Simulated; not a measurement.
# Ge: zone-centre modes as displacements

Ge in the hexagonal space group P6₃/mmc. The arrows show how the atoms move in three of the vibrations at the zone centre; half a period later all arrows turn round. Modes computed with PBEsol by linear response, at the computed lattice constants.

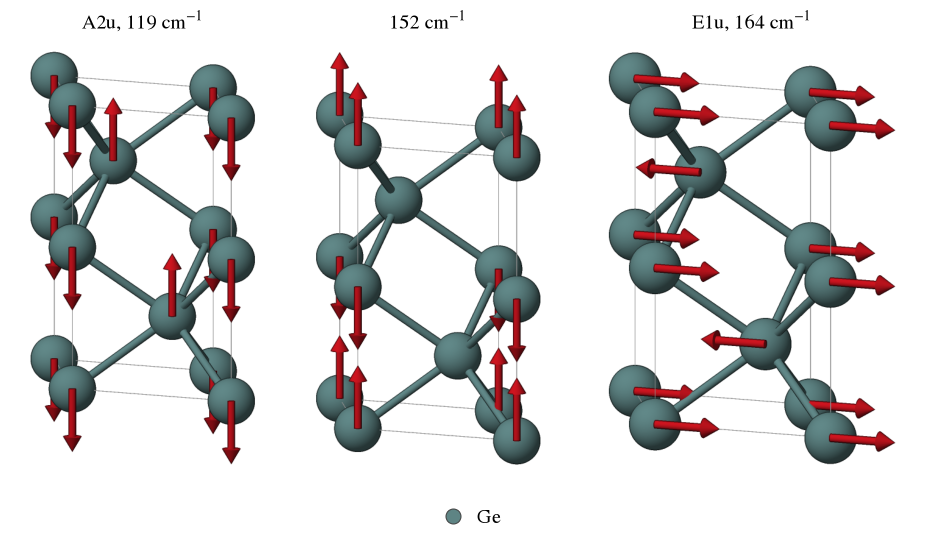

- The A2u mode at 119 cm⁻¹.
- The mode at 152 cm⁻¹.
- The E1u mode at 164 cm⁻¹ is twofold, so the motion can also point elsewhere.

Away from the zone centre this structure has imaginary frequencies with PBEsol, so it isn't stable at this level.

This is not the usual form of Ge, which has the space group Fd3̄m.

The run (DFPT phonons, PBEsol, Ge, 4 atoms, k-mesh 12×12×8, cutoff 420 eV) took 89 s on 8 threads of Intel Xeon at 2.70GHz, shared host.
